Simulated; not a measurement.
# Si_Zn (+2) in a 72-atom cell of ZnO (P6_3mc)

One charge state (+2) of a substitutional impurity in ZnO (P6_3mc), run in a cell of 72 host atoms with 1 Zn taken out and 1 Si put in.

Main program and level: unnamed code; plane-wave PAW DFT, r2SCAN; relaxation and single points of a defect supercell at fixed charge in a uniform background.

## (1) The starting structure

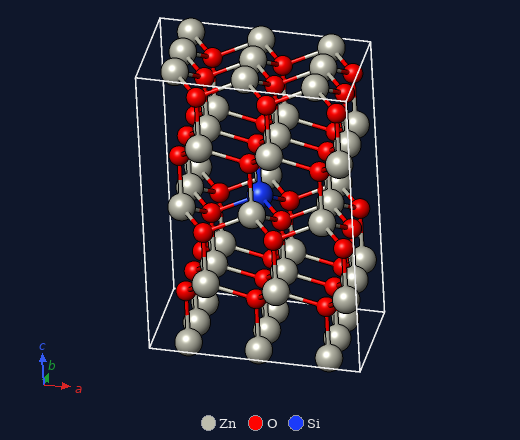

The starting structure, seen slightly off an axis (zinc light grey, oxygen red, silicon blue). Some periodic images of atoms are drawn too.

The cell holds 72 atoms: 35 Zn, 36 O and 1 Si. Its edges and angles: a = 9.705 Å, b = 9.705 Å, c = 10.424 Å, α = 90.0°, β = 90.0°, γ = 120.0°. It derives from ZnO (space group P6_3mc). Nearest the centre at fractional (0.444, 0.556, 0.500): Si38 at 0.00 Å, O11 at 1.97 Å, O43 at 1.97 Å, O35 at 1.97 Å, O40 at 1.98 Å, Zn41 at 3.21 Å, Zn9 at 3.21 Å, Zn13 at 3.21 Å. The cell carries charge +2.

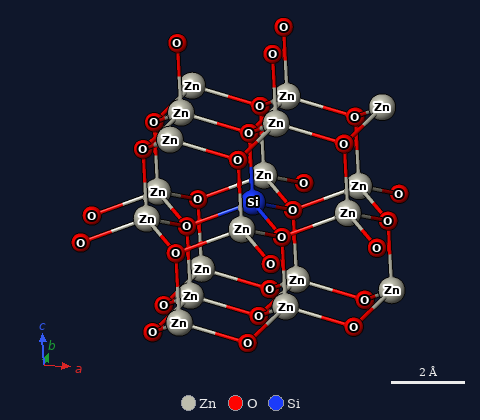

The atoms within 5 Å of the centre.

The host's dielectric constants go in as inputs: (5.30, 5.30, 5.34) for the electrons alone, (10.07, 10.07, 10.93) with the ions, from a response run on this crystal (DFPT, PBEsol) at that run's own cell.

The cell's shortest repeat is 9.7 Å.

## (2) Relaxation, r2SCAN

Each atom starts 0.05 Å or so off its site in a random direction: a symmetric start keeps its symmetry, and would miss off-centre moves and Jahn–Teller distortions. Forces are taken at one point at (¼, ¼, ¼). The cell holds 2 electrons fewer than the neutral one, with a uniform background that keeps it neutral on the whole.

Input file qp2.relax/input.yaml:

```yaml
crystal:
  lattice:
    - [9.70468648, 0.0, 0.0]
    - [-4.85234324, 8.40450503, 0.0]
    - [0.0, 0.0, 10.424417]
  atoms:
    - { symbol: Zn, position: [0.22222222, 0.11111111, 0.25020876] }
    - { symbol: Zn, position: [0.11111111, 0.22222222, 0.00020876] }
    - { symbol: O, position: [0.22222222, 0.11111111, 0.43994624] }
    - { symbol: O, position: [0.11111111, 0.22222222, 0.18994624] }
    - { symbol: Zn, position: [0.22222222, 0.11111111, 0.75020876] }
    - { symbol: Zn, position: [0.11111111, 0.22222222, 0.50020876] }
    - { symbol: O, position: [0.22222222, 0.11111111, 0.93994624] }
    - { symbol: O, position: [0.11111111, 0.22222222, 0.68994624] }
    - { symbol: Zn, position: [0.22222222, 0.44444444, 0.25020876] }
    - { symbol: Zn, position: [0.11111111, 0.55555556, 0.00020876] }
    - { symbol: O, position: [0.22222222, 0.44444444, 0.43994624] }
    - { symbol: O, position: [0.11111111, 0.55555556, 0.18994624] }
    - { symbol: Zn, position: [0.22222222, 0.44444444, 0.75020876] }
    - { symbol: Zn, position: [0.11111111, 0.55555556, 0.50020876] }
    - { symbol: O, position: [0.22222222, 0.44444444, 0.93994624] }
    - { symbol: O, position: [0.11111111, 0.55555556, 0.68994624] }
    - { symbol: Zn, position: [0.22222222, 0.77777778, 0.25020876] }
    - { symbol: Zn, position: [0.11111111, 0.88888889, 0.00020876] }
    - { symbol: O, position: [0.22222222, 0.77777778, 0.43994624] }
    - { symbol: O, position: [0.11111111, 0.88888889, 0.18994624] }
    - { symbol: Zn, position: [0.22222222, 0.77777778, 0.75020876] }
    - { symbol: Zn, position: [0.11111111, 0.88888889, 0.50020876] }
    - { symbol: O, position: [0.22222222, 0.77777778, 0.93994624] }
    - { symbol: O, position: [0.11111111, 0.88888889, 0.68994624] }
    - { symbol: Zn, position: [0.55555556, 0.11111111, 0.25020876] }
    - { symbol: Zn, position: [0.44444444, 0.22222222, 0.00020876] }
    - { symbol: O, position: [0.55555556, 0.11111111, 0.43994624] }
    - { symbol: O, position: [0.44444444, 0.22222222, 0.18994624] }
    - { symbol: Zn, position: [0.55555556, 0.11111111, 0.75020876] }
    - { symbol: Zn, position: [0.44444444, 0.22222222, 0.50020876] }
    - { symbol: O, position: [0.55555556, 0.11111111, 0.93994624] }
    - { symbol: O, position: [0.44444444, 0.22222222, 0.68994624] }
    - { symbol: Zn, position: [0.55555556, 0.44444444, 0.25020876] }
    - { symbol: Zn, position: [0.44444444, 0.55555556, 0.00020876] }
    - { symbol: O, position: [0.55555556, 0.44444444, 0.43994624] }
    - { symbol: O, position: [0.44444444, 0.55555556, 0.18994624] }
    - { symbol: Zn, position: [0.55555556, 0.44444444, 0.75020876] }
    - { symbol: Si, position: [0.44444444, 0.55555556, 0.50020876] }
    - { symbol: O, position: [0.55555556, 0.44444444, 0.93994624] }
    - { symbol: O, position: [0.44444444, 0.55555556, 0.68994624] }
    - { symbol: Zn, position: [0.55555556, 0.77777778, 0.25020876] }
    - { symbol: Zn, position: [0.44444444, 0.88888889, 0.00020876] }
    - { symbol: O, position: [0.55555556, 0.77777778, 0.43994624] }
    - { symbol: O, position: [0.44444444, 0.88888889, 0.18994624] }
    - { symbol: Zn, position: [0.55555556, 0.77777778, 0.75020876] }
    - { symbol: Zn, position: [0.44444444, 0.88888889, 0.50020876] }
    - { symbol: O, position: [0.55555556, 0.77777778, 0.93994624] }
    - { symbol: O, position: [0.44444444, 0.88888889, 0.68994624] }
    - { symbol: Zn, position: [0.88888889, 0.11111111, 0.25020876] }
    - { symbol: Zn, position: [0.77777778, 0.22222222, 0.00020876] }
    - { symbol: O, position: [0.88888889, 0.11111111, 0.43994624] }
    - { symbol: O, position: [0.77777778, 0.22222222, 0.18994624] }
    - { symbol: Zn, position: [0.88888889, 0.11111111, 0.75020876] }
    - { symbol: Zn, position: [0.77777778, 0.22222222, 0.50020876] }
    - { symbol: O, position: [0.88888889, 0.11111111, 0.93994624] }
    - { symbol: O, position: [0.77777778, 0.22222222, 0.68994624] }
    - { symbol: Zn, position: [0.88888889, 0.44444444, 0.25020876] }
    - { symbol: Zn, position: [0.77777778, 0.55555556, 0.00020876] }
    - { symbol: O, position: [0.88888889, 0.44444444, 0.43994624] }
    - { symbol: O, position: [0.77777778, 0.55555556, 0.18994624] }
    - { symbol: Zn, position: [0.88888889, 0.44444444, 0.75020876] }
    - { symbol: Zn, position: [0.77777778, 0.55555556, 0.50020876] }
    - { symbol: O, position: [0.88888889, 0.44444444, 0.93994624] }
    - { symbol: O, position: [0.77777778, 0.55555556, 0.68994624] }
    - { symbol: Zn, position: [0.88888889, 0.77777778, 0.25020876] }
    - { symbol: Zn, position: [0.77777778, 0.88888889, 0.00020876] }
    - { symbol: O, position: [0.88888889, 0.77777778, 0.43994624] }
    - { symbol: O, position: [0.77777778, 0.88888889, 0.18994624] }
    - { symbol: Zn, position: [0.88888889, 0.77777778, 0.75020876] }
    - { symbol: Zn, position: [0.77777778, 0.88888889, 0.50020876] }
    - { symbol: O, position: [0.88888889, 0.77777778, 0.93994624] }
    - { symbol: O, position: [0.77777778, 0.88888889, 0.68994624] }
  host:
    repeats: [3, 3, 2]
    atoms:
      - { symbol: Zn, position: [0.66666667, 0.33333333, 0.50041752] }
      - { symbol: Zn, position: [0.33333333, 0.66666667, 0.00041752] }
      - { symbol: O, position: [0.66666667, 0.33333333, 0.87989248] }
      - { symbol: O, position: [0.33333333, 0.66666667, 0.37989248] }
total_charge: 2
basis:
  ecutwfc: 500
  xc_grid: 2
hamiltonian:
  xc: r2scan
  pseudopotentials: { kind: paw, paw: { folder: soft_1 } }
kpoints:
  mp_grid: { grid: [1, 1, 1], shift: [0.25, 0.25, 0.25] }
scf:
  occupations: { method: fixed }
  max_iter: 100
output:
  forces: true
  charged_corrections:
    epsilon: [5.3, 5.3, 5.34]
    static_epsilon: [10.07, 10.07, 10.93]
    defect_position: [0.444444, 0.555556, 0.500209]
relax:
  f_tol: 0.02
  max_steps: 80
  random_displacement: { amplitude: 0.05, seed: 1217 }
checkpoint:
  write: "../qp2.relax.run"
  compress: false
  write_wavefunctions: true
  write_every: 100000
```

Command:

```sh
dft run input.yaml --threads 4 --pin off --max-ram 15073MiB --backend cpu --events-out ev --progress --plain --runs-dir out
```

Numbers of over 12 decimals in the logs are rounded to 6 here.

Output:

```text
[... repeated set-up lines and file paths are left out, and long positions are rounded to six places ...]
Engine: dft, aarch64-unknown-linux-gnu
Pseudopotentials: kind: paw
Pseudopotential: Zn, paw, valence charge 12, recommended cutoff 500 eV (meta_gga), soft_1/Zn.paw
Pseudopotential: O, paw, valence charge 6, recommended cutoff 500 eV (meta_gga), soft_1/O.paw
Pseudopotential: Si, paw, valence charge 4, recommended cutoff 500 eV (meta_gga), soft_1/Si.paw
Functional definition: r2SCAN
  parameter k0 = 0.174
  parameter k1 = 0.065
  parameter a1 = 4.9479
  exchange = r2scan_x(k0 = k0, k1 = k1, a1 = a1)
  correlation = r2scan_c
Crystal: 72 atoms, lattice volume = 850.248 Å³
Basis set: ecut = 500 eV, 21561 PW (Γ), exchange–correlation on 144×144×160 points (8 copies of the dense FFT grid, shifted against one another)
Bands: 391, of which v1, the nominal top of the filled ones, is band 319 counted from 1 (318 counted from 0)
Symmetry: 1 space group operations
k-points: 1
Non-local potential: Zn, projectors of the file, l = 0: 2, l = 1: 2, l = 2: 3, l = 3: 1
Non-local potential: O, projectors of the file, l = 0: 2, l = 1: 2, l = 2: 1
Non-local potential: Si, projectors of the file, l = 0: 2, l = 1: 2, l = 2: 1
PAW form: soft (Blöchl's): semilocal exchange-correlation on the pseudo side does not see the compensation charge
PAW frozen core: Zn, regenerated for the run's functional (the file was generated under x = pbe(κ = 0.804, μ = 0.219515), c = pbe(β = 0.066725))
PAW frozen core: O, regenerated for the run's functional (the file was generated under x = pbe(κ = 0.804, μ = 0.219515), c = pbe(β = 0.066725))
PAW frozen core: Si, regenerated for the run's functional (the file was generated under x = pbe(κ = 0.804, μ = 0.219515), c = pbe(β = 0.066725))
PAW one-centre angular grid: Zn, 590 points (default); XC on 160 Gauss nodes
PAW one-centre angular grid: O, 302 points (default); XC on 160 Gauss nodes
PAW one-centre angular grid: Si, 302 points (default); XC on 160 Gauss nodes
Initial density: superposition of atomic densities (chi_scale 0.1, normalization cell, long waves kept (reshape's long-wave potential 0.26 eV rms))
Initial wavefunctions: pseudopotential atomic-orbital guess
Functional: x = r2scan, c = r2scan; τ floored in thin density (d = 2e-4 eV/Å³)
SCF iter   1: F=—  HF=-137574.707202 eV  |F-HF|=—  |Δ(HF+E_count)|=         —  Δρ=1.39e-1  dr2=9.89e1  dr2_τ=1.69e0  ethr=3.10e-3  ⟨swp⟩=4.0  Hψ=1426  notcnv=0  defer=69
preconditioner: auto → Resta (q_TF=auto, 2.601 Å⁻¹)  ε∞=5.6  [insulator: Δε(μ)=3.303 eV  Ē_g=15.059 eV  n_scr=242 (ndim 8)  ℏωp=32.2 eV  f_vac=0.000  ε∞_Penn≈5.6]
SCF iter   2: F=—  HF=-137547.900809 eV  |F-HF|=—  |Δ(HF+E_count)|=    2.68e1  Δρ=3.36e-2  dr2=1.20e1  dr2_τ=3.74e-1  ethr=3.10e-3  ⟨swp⟩=3.0  Hψ=718  notcnv=0  defer=70
SCF iter   3: F=—  HF=-137545.555488 eV  |F-HF|=—  |Δ(HF+E_count)|=    2.35e0  Δρ=2.26e-2  dr2=4.71e0  dr2_τ=7.95e-2  ethr=1.88e-3  ⟨swp⟩=2.0  Hψ=707  notcnv=0  defer=70
SCF iter   4: F=—  HF=-137545.262237 eV  |F-HF|=—  |Δ(HF+E_count)|=   2.93e-1  Δρ=1.04e-2  dr2=4.97e-1  dr2_τ=1.22e-2  ethr=7.38e-4  ⟨swp⟩=3.0  Hψ=714  notcnv=0  defer=70
SCF iter   5: F=—  HF=-137545.546534 eV  |F-HF|=—  |Δ(HF+E_count)|=   2.84e-1  Δρ=4.76e-3  dr2=1.49e-1  dr2_τ=6.93e-3  ethr=7.80e-5  ⟨swp⟩=3.0  Hψ=712  notcnv=0  defer=70
SCF iter   6: F=—  HF=-137545.508382 eV  |F-HF|=—  |Δ(HF+E_count)|=   3.82e-2  Δρ=2.14e-3  dr2=2.31e-2  dr2_τ=2.59e-4  ethr=2.34e-5  ⟨swp⟩=3.0  Hψ=645  notcnv=0  defer=70
SCF iter   7: F=—  HF=-137545.510899 eV  |F-HF|=—  |Δ(HF+E_count)|=   2.52e-3  Δρ=6.48e-4  dr2=2.50e-3  dr2_τ=5.39e-5  ethr=3.63e-6  ⟨swp⟩=3.0  Hψ=609  notcnv=0  defer=70
SCF iter   8: F=—  HF=-137545.511377 eV  |F-HF|=—  |Δ(HF+E_count)|=   4.77e-4  Δρ=4.19e-4  dr2=8.15e-4  dr2_τ=5.81e-5  ethr=3.92e-7  ⟨swp⟩=2.0  Hψ=712  notcnv=0  defer=70
SCF iter   9: F=—  HF=-137545.511023 eV  |F-HF|=—  |Δ(HF+E_count)|=   3.54e-4  Δρ=8.03e-5  dr2=4.90e-5  dr2_τ=2.58e-6  ethr=1.28e-7  ⟨swp⟩=2.0  Hψ=642  notcnv=0  defer=70
SCF iter  10: F=—  HF=-137545.511030 eV  |F-HF|=—  |Δ(HF+E_count)|=   7.14e-6  Δρ=4.60e-5  dr2=1.51e-5  dr2_τ=1.26e-6  ethr=1.57e-9  ⟨swp⟩=4.0  Hψ=1316  notcnv=0
SCF iter  11: F=-137545.511026 eV  HF=-137545.511028 eV  |F-HF|=2.37e-6  |Δ(HF+E_count)|=   1.71e-6  Δρ=2.70e-5  dr2=3.53e-6  dr2_τ=2.43e-7  ethr=1.57e-9  ⟨swp⟩=4.0  Hψ=1105  notcnv=0
SCF 1 converged in 11 iterations: F = -137545.511026 eV  dr2 = 3.53e-6
  greatest PAW one-centre occupation: 0.987 electrons in one spin orbital (limit 2), on the Zn atom at site 61 (counted from 0), in its partial waves of l = 2
relax step   1: F+E_penalty+E_count = -137545.51102608 eV  Δ(F+E_penalty+E_count) = +0.000e0 eV  max|allowed force component| = 4.872e0 eV/Å  Δτ_max = 0.0000 Å  (11 SCF iters, dr2 threshold 1.00e-5 eV, accepted)
[... the SCF cycles and remarks between the steps are left out from here to the last step ...]
relax step   2: F+E_penalty+E_count = -137548.81220276 eV  Δ(F+E_penalty+E_count) = -3.301e0 eV  max|allowed force component| = 4.083e0 eV/Å  Δτ_max = 0.1496 Å  (6 SCF iters, dr2 threshold 1.00e-4 eV, accepted)
relax step   3: F+E_penalty+E_count = -137550.91263230 eV  Δ(F+E_penalty+E_count) = -2.100e0 eV  max|allowed force component| = 7.309e-1 eV/Å  Δτ_max = 0.1652 Å  (7 SCF iters, dr2 threshold 1.00e-4 eV, accepted)
relax step   4: F+E_penalty+E_count = -137551.01038540 eV  Δ(F+E_penalty+E_count) = -9.775e-2 eV  max|allowed force component| = 1.181e0 eV/Å  Δτ_max = 0.0823 Å  (7 SCF iters, dr2 threshold 3.34e-5 eV, accepted)
relax step   5: F+E_penalty+E_count = -137551.08757898 eV  Δ(F+E_penalty+E_count) = -7.719e-2 eV  max|allowed force component| = 1.156e-1 eV/Å  Δτ_max = 0.0373 Å  (5 SCF iters, dr2 threshold 8.72e-5 eV, accepted)
relax step   6: F+E_penalty+E_count = -137551.09001179 eV  Δ(F+E_penalty+E_count) = -2.433e-3 eV  max|allowed force component| = 3.853e-2 eV/Å  Δτ_max = 0.0088 Å  (6 SCF iters, dr2 threshold 8.35e-7 eV, accepted)
relax step   7: F+E_penalty+E_count = -137551.09059239 eV  Δ(F+E_penalty+E_count) = -5.806e-4 eV  max|allowed force component| = 2.165e-2 eV/Å  Δτ_max = 0.0060 Å  (6 SCF iters, accepted)
SCF iter   1: F=—  HF=-137551.089604 eV  |F-HF|=—  |Δ(HF+E_count)|=         —  Δρ=3.97e-4  dr2=6.75e-4  dr2_τ=1.56e-3  ethr=9.97e-7  ⟨swp⟩=5.0  Hψ=882  notcnv=0  defer=70
SCF iter   2: F=—  HF=-137551.090121 eV  |F-HF|=—  |Δ(HF+E_count)|=   5.16e-4  Δρ=2.06e-4  dr2=1.50e-4  dr2_τ=2.98e-6  ethr=1.06e-7  ⟨swp⟩=2.0  Hψ=711  notcnv=0  defer=70
SCF iter   3: F=—  HF=-137551.090106 eV  |F-HF|=—  |Δ(HF+E_count)|=   1.47e-5  Δρ=3.79e-5  dr2=7.34e-6  dr2_τ=8.16e-7  ethr=2.36e-8  ⟨swp⟩=2.0  Hψ=594  notcnv=0  defer=66
SCF iter   4: F=—  HF=-137551.090784 eV  |F-HF|=—  |Δ(HF+E_count)|=   6.78e-4  Δρ=1.24e-5  dr2=8.31e-7  dr2_τ=1.24e-7  ethr=1.15e-9  ⟨swp⟩=2.0  Hψ=644  notcnv=0  defer=66
SCF iter   5: F=—  HF=-137551.090784 eV  |F-HF|=—  |Δ(HF+E_count)|=   7.86e-8  Δρ=3.50e-6  dr2=1.08e-7  dr2_τ=3.41e-9  ethr=1.57e-11  ⟨swp⟩=5.0  Hψ=1352  notcnv=0
SCF iter   6: F=-137551.090784 eV  HF=-137551.090784 eV  |F-HF|=4.06e-8  |Δ(HF+E_count)|=   3.15e-8  Δρ=2.62e-6  dr2=4.05e-8  dr2_τ=1.46e-9  ethr=1.57e-11  ⟨swp⟩=4.0  Hψ=1239  notcnv=0
SCF 8 converged in 6 iterations: F = -137551.090784 eV  dr2 = 4.05e-8
relax step   8: F+E_penalty+E_count = -137551.09078434 eV  Δ(F+E_penalty+E_count) = -1.919e-4 eV  max|allowed force component| = 4.911e-3 eV/Å  Δτ_max = 0.0053 Å  (6 SCF iters, accepted)
NSCF: frozen V_eff on 1 k-points
the band table was solved once a step of the walk had ended and its energy, with any forces and stress, was formed, with the checks that follow a solve (1541 applications of the Hamiltonian). They found nothing against the state; [...]
iter 1 solved again at ethr=6.35e-12 eV; its pass at ethr=3.10e-3 eV (dr2=4.05e-8 eV) is discarded
SCF iter   1: F=—  HF=-137551.090784 eV  |F-HF|=—  |Δ(HF+E_count)|=         —  Δρ=2.62e-6  dr2=4.05e-8  dr2_τ=1.46e-9  ethr=6.35e-12  ⟨swp⟩=3.0  Hψ=1386  notcnv=0
SCF iter   2: F=-137551.090784 eV  HF=-137551.090784 eV  |F-HF|=4.19e-9  |Δ(HF+E_count)|=   1.09e-8  Δρ=8.26e-7  dr2=1.02e-8  dr2_τ=3.95e-10  ethr=6.35e-12  ⟨swp⟩=3.0  Hψ=1032  notcnv=0
SCF 9 converged in 2 iterations: F = -137551.090784 eV  dr2 = 1.02e-8
NSCF: frozen V_eff on 1 k-points
the band table was solved once a step of the walk had ended and its energy, with any forces and stress, was formed, with the checks that follow a solve (1115 applications of the Hamiltonian). They found nothing against the state; [...]
SCF converged after 2 iterations
Free energy (F): -137551.090784 eV
Harris-Foulkes:  -137551.090784 eV  (|F-HF|=4.19e-9)
Internal energy: -137551.090784 eV  (E = F + TS)
E sigma→0 (E₀):  -137551.090784 eV
Fermi energy:    6.730528 eV
--- Per-component energies (eV) ---
  E_band       = 797.588082
  E_kinetic    = 11211.222837
  E_local      = -78646.676577  (includes V_loc(G=0)·N_el)
  E_nonlocal   = 30985.989727
  E_hartree    = 29699.529076
  E_xc         = -5010.269914
  E_vxc        = -5461.129873  (∫ρ·V_xc dr)
  E_paw        = -73596.500185  (= ΣΔE_a)
  E_vpaw       = -17012.476583  (= ΣTr[D̂ρ^β])
  E_aug_tail   = 0.011741  (compensation charges beyond the density's cutoff)
  E_vtau       = 321.589748  (kinetic-family band-sum trace: ∫τ·v_τ [+ j·A + Jᵃ·Aᵃ] dr)
  E_ewald      = -52186.779585
  E_core_change = -7.617904  (= ΣΔE_core)
  E_smearing   = -0.000000  (= −TS)
  E_closure    = 0.000000  (closes the sum)
  E_deformation_potential = 28.296257  (in the stress; not in F)
  Σ components = -137551.090784   (vs F -137551.090784, Δ=0.00e0)
--- Forces (eV/Å), atoms counted from 1 ---
  atom   1  Zn     0.00010541     0.00041976     0.00076019
  atom   2  Zn    -0.00071926     0.00040208    -0.00061778
  [... 6 atoms left out ...]
  atom   9  Zn    -0.00137873     0.00017595     0.00182202
  [... 1 atom left out ...]
  atom  11  O     -0.00015688    -0.00105166    -0.00090022
  [... 1 atom left out ...]
  atom  13  Zn    -0.00033419    -0.00003995    -0.00214200
  [... 19 atoms left out ...]
  atom  33  Zn     0.00149516    -0.00051080    -0.00103423
  [... 1 atom left out ...]
  atom  35  O      0.00143833    -0.00161357     0.00005301
  [... 2 atoms left out ...]
  atom  38  Si    -0.00052420     0.00156646    -0.00141862
  [... 1 atom left out ...]
  atom  40  O     -0.00110805    -0.00084051     0.00495722
  atom  41  Zn     0.00060599     0.00071466     0.00131260
  [... 1 atom left out ...]
  atom  43  O      0.00108042     0.00227423    -0.00118321
  [... 1 atom left out ...]
  atom  45  Zn     0.00049887     0.00112042    -0.00213580
  [... 27 atoms left out ...]
  max |Σ_I F_I| component: 6.83e-3 eV/Å
--- Charged-cell corrections in eV (Makov–Payne, q = +2.000 e, ε = [10.070, 10.070, 10.930]) ---
  F (periodic)     = -137551.090784  (uncorrected; the corrections below are reported, never added to it)
  E_corr1          = +0.837245  (monopole, q²α_M/2ε̄L, of the cell on which ε is isotropic)
  F Makov-Payne    = -137550.253539  (F + E_corr1; no measured alignment; for a localised charge, not one spread in a band: unchecked)
  no potential alignment in this run, which stands beside a crystal: run the host's input off dft write-host-input, and read the two finished runs by dft place-levels (neither reads a slab, a wire or a sheet, whose cell leaves a vacuum)
--- Band table (eV) ---
  k-point 0: bands = ["-13.9328", "-12.7862", "-12.7785", "-12.7584", [... 383 left out ...] "17.4625", "17.5574", "17.6636", "17.8124"]
--- Relaxed structure (8 steps of the walk, 8 accepted, 0 SCFs on fresh bases) ---
  F+E_penalty+E_count = -137551.09078434 eV   max|allowed force component| = 4.911e-3 eV/Å
  atoms:
    - { symbol: Zn, position: [0.221710, 0.109616, 0.247907] }
    - { symbol: Zn, position: [0.110848, 0.222490, 0.000874] }
    [... 6 atoms left out ...]
    - { symbol: Zn, position: [0.223843, 0.444860, 0.246044] }
    [... 1 atom left out ...]
    - { symbol: O, position: [0.256901, 0.461991, 0.449889] }
    [... 1 atom left out ...]
    - { symbol: Zn, position: [0.216350, 0.441102, 0.750484] }
    [... 19 atoms left out ...]
    - { symbol: Zn, position: [0.554879, 0.444915, 0.246172] }
    [... 1 atom left out ...]
    - { symbol: O, position: [0.538118, 0.461731, 0.449917] }
    [... 2 atoms left out ...]
    - { symbol: Si, position: [0.444356, 0.555505, 0.501909] }
    [... 1 atom left out ...]
    - { symbol: O, position: [0.444477, 0.555433, 0.661653] }
    - { symbol: Zn, position: [0.554898, 0.775957, 0.246077] }
    [... 1 atom left out ...]
    - { symbol: O, position: [0.537854, 0.742957, 0.449908] }
    [... 1 atom left out ...]
    - { symbol: Zn, position: [0.558772, 0.783468, 0.750517] }
    [... 27 atoms left out ...]
```

It took 5.1 min on 4 threads of Arm Neoverse V1, shared host; peak memory 2.8 GiB; 20 min of CPU time.

(Continued in part 2 of 2.)

[Logs are printed without paths, hosts, clocks, repeated set-up lines and the standing remarks that a program may print on its own settings, such as how far it seeks lower states.]

[Hosts, paths, dates, database ids (printed as entryN), source tags and the programs' standing remarks are cut or masked in the printed files.]

[A defect's name tells the site on which it was built; relaxed atoms can leave that site.]

[For some hosts the program warned that the k-mesh of the response run may be too coarse for force constants and the static dielectric constant; such warnings are not shown here.]
